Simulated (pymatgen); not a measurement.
# X-ray and neutron powder patterns of Ni₃C

Ni₃C, orthorhombic, space group Pnma (No. 62), a = 4.520 Å, b = 5.801 Å and c = 4.009 Å. Both patterns were computed from this one structure by kinematic theory, for X-rays of 0.7293 Å and neutrons of 2.52 Å (nuclear scattering alone). The axis Q = 4π sin θ/λ doesn’t depend on the wavelength, so lines of the same planes stand at the same place.

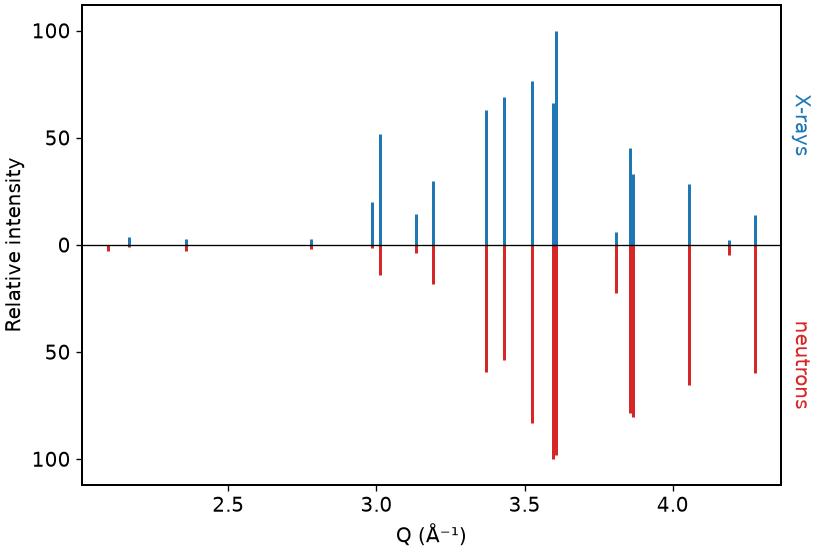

In the range that both cover, (031) (d = 1.742 Å) is the strongest line with X-rays and (112) (d = 1.747 Å) with neutrons. (131) goes from 33 % with X-rays to 80 % with neutrons. (121) goes from 52 % with X-rays to 14 % with neutrons. X-rays scatter from electrons, so Ni with 28 of them outweighs C with 6, and the atoms' scattering falls off towards high Q. Neutrons scatter from nuclei, without such a fall-off, and with scattering lengths that have nothing to do with the number of electrons: 10.3 fm for Ni and 6.6 fm for C. The X-ray pattern was computed with B factors of 1.3 to 1.7 Å², the neutron pattern with the atoms at rest. Both patterns are scaled to their strongest line in the range shown; lines under about 1 % are missing.

Wall times of the underlying runs (pymatgen, Ni3C), all on 1 thread of Arm Neoverse V1, shared host:

| run | wall time |
| --- | --- |
| X-ray powder pattern | 1.5 s |
| neutron powder pattern | 1.5 s |
